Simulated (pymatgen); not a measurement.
# Which structure gives this powder pattern?

A compound of calcium and selenium in the ratio 1 : 1, with a density of 3.83 g/cm³, gives this powder pattern with Cu Kα₁ radiation (1.5406 Å). What is its structure?

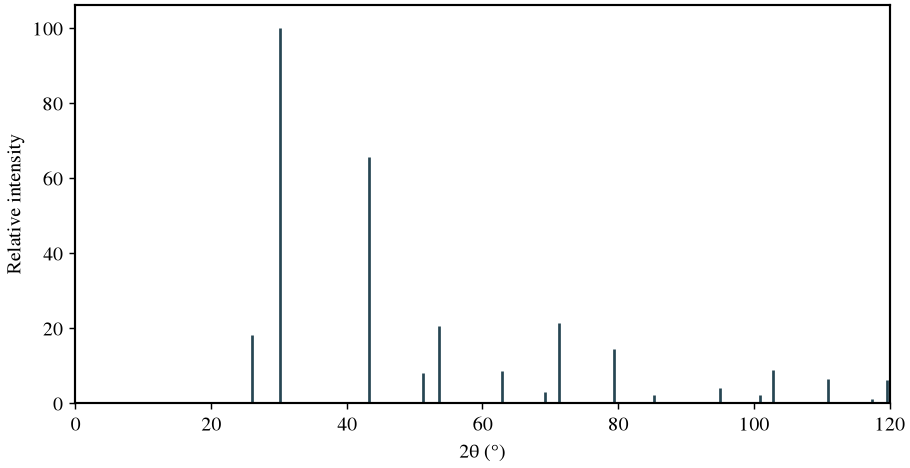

## Solution

1. With Cu Kα₁ radiation (1.5406 Å) the first seven lines stand at 2θ = 26.09°, 30.21°, 43.25°, 51.20°, 53.66°, 62.82° and 69.21°. Their sin² θ stand to each other as 3, 4, 8, 11, 12, 16 and 19, sums of three squares. Only lines with all indices odd or all even occur, so the lattice is face-centred cubic, with a = 5.912 Å.
2. A formula unit weighs 119.0 g/mol. With the density of 3.83 g/cm³ the cell holds ρa³N_A/M = 4.00 of them, so four.
3. Four calcium atoms on a face-centred lattice leave two likely places for the four selenium atoms: halfway along the edges (rock salt) or at a quarter of the cell's diagonals (zinc blende). In rock salt the two kinds scatter in phase for (200) and in opposite phase for (111); in zinc blende it is (200) that they weaken. Counting electrons, (200) should have about 8.2 times the intensity of (111) in rock salt and 0.07 times in zinc blende. The pattern shows 5.5, so it is rock salt.

CaSe has the rock salt structure, space group Fm3̄m, a = 5.912 Å. Each atom has six neighbours of the other kind at a/2 = 2.96 Å. (The pattern is a simulation.)

The run (pymatgen, X-ray powder pattern, CaSe) took 3.1 s on 1 thread of Arm Neoverse N1, shared host.
